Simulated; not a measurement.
Run report: C$_{3}$FN$_{3}$Si, single-point calculation

C$_{3}$FN$_{3}$Si, SMILES N#C[Si](F)(C#N)C#N, computed with RKS PBE/def2-SVPD.

Some settings of this run were made unusual or wrong on purpose. The geometry comes from this level: PBE0-D4/def2-TZVP.

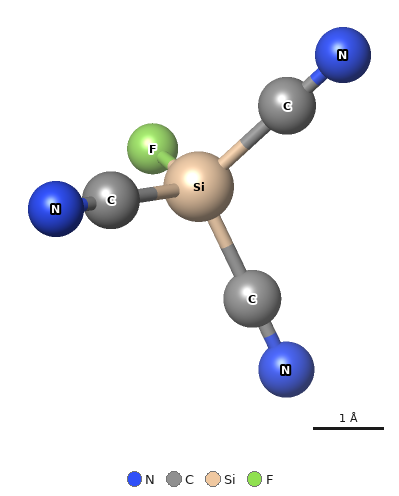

Figure 1. The structure as given in the input (ball-and-stick view, seen at a tilt).

### Input file
```yaml
crystal:
  periodic: [false, false, false]
  atoms:
    - {symbol: N, position_ang: [2.281348, 0.027218, 1.730164]}
    - {symbol: C, position_ang: [1.474083, 0.042286, 0.910016]}
    - {symbol: Si, position_ang: [0.184606, 0.063049, -0.377571]}
    - {symbol: F, position_ang: [0.838385, 0.328017, -1.777143]}
    - {symbol: C, position_ang: [-1.017671, 1.379697, -0.000702]}
    - {symbol: N, position_ang: [-1.778937, 2.206724, 0.246376]}
    - {symbol: C, position_ang: [-0.672732, -1.544987, -0.393322]}
    - {symbol: N, position_ang: [-1.217082, -2.559004, -0.393620]}
basis:
  gaussian: {orbitals: def2-SVPD, final_grid: {core_spheres: 1, valence_spheres: 1, degree: 5}}
hamiltonian: {xc: {name: PBE}}
```

Hardware: 4 threads of Arm Neoverse V2, 23 GiB of memory available, shared host.

Launched with:
```bash
dft run in.yaml --threads 4 --pin off --events-out ev --progress --plain --max-ram 10444MiB
```

### Log
```
Functional definition: PBE
  name "PBE"
  cite "Perdew, Burke & Ernzerhof, Phys. Rev. Lett. 77, 3865 (1996) doi:10.1103/PhysRevLett.77.3865"
  parent pbe
  parameter kappa = 0.804
  parameter beta = 0.06672455060314922
  exchange = pbe_x(kappa = kappa, mu = beta*pi^2/3)
  correlation = pbe_c(beta = beta)
1445 factors; their error is unknown
mean field evaluation 1: about -18138.0962 eV, gradient 7.4e1 eV
mean field evaluation 2: about -18074.5008 eV, gradient 1.8e2 eV
mean field evaluation 4: about -18149.8869 eV, gradient 1.0e1 eV
mean field evaluation 8: about -18150.0718 eV, gradient 2.3e-1 eV
mean field evaluation 16: about -18130.4967 eV, gradient 1.1e-1 eV
mean field -18130.49669857 eV, -666.2834643804 hartree, gradient 5.6e-5 eV, S^2 0.000000; 0 other end points of the search recorded, 0 dependent functions left out
reference -18130.49679989 eV, -666.2834681039 hartree; 31, 31 occupied and 136, 136 virtual orbitals, 1445 factors
Total energy: -18130.49679989 eV, -666.2834681039 hartree
```

### Outcome

```json
{"quantity": "outcome", "value": "converged"}
{"quantity": "total energy", "value": "−18130.4968 eV"}
{"quantity": "SCF solution under orbital rotations", "value": "stable"}
{"quantity": "wall time", "value": "1.2 s (CPU time 4.2 s)"}
{"quantity": "peak memory", "value": "0.37 GiB"}
```

### What went wrong

A setting was made wrong on purpose: grid. The program still converged; that alone doesn't make its numbers results for the intended system.
